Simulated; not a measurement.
# Relaxation around In on the Ca site in CaO

In on the Ca site in CaO, a crystal with space group Fm3̄m: neutral, in a supercell of 54 atoms whose total spin moment was set to 1 μB. The atoms were relaxed with r²SCAN.

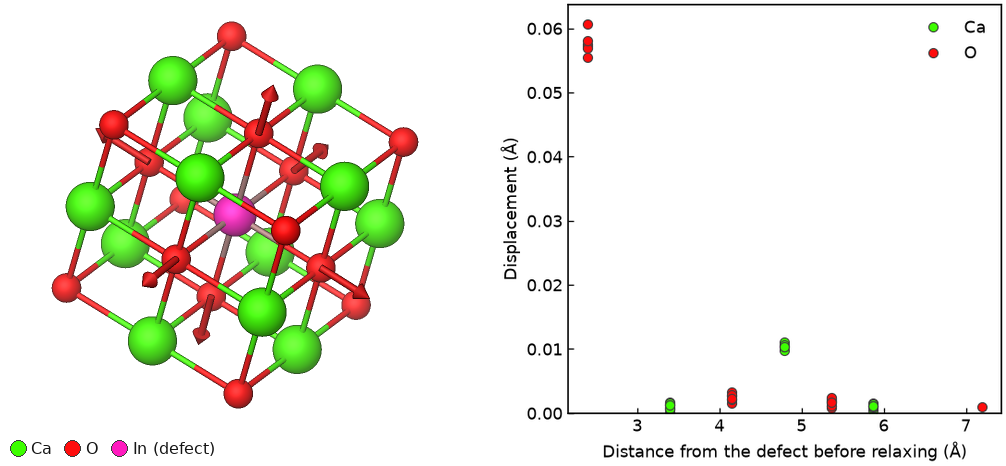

Left: the surroundings of the defect before relaxing, with arrows 25 times as long as the displacements. Right: how far each other atom moves.

The nearest neighbours of the In atom are six O. Their distance from it grows from 2.40 to 2.46 Å on average. The largest displacement of another atom is 0.06 Å; beyond 5.1 Å, half the shortest distance between a defect and its periodic image, no atom moves by more than 0.01 Å.

Run time: 3.7 min on 4 threads of Arm Neoverse V1, shared host (relaxation of atoms, r2SCAN, spin-polarised, Ca26InO27, 54 atoms, k-mesh 1×1×1, cutoff 500 eV).
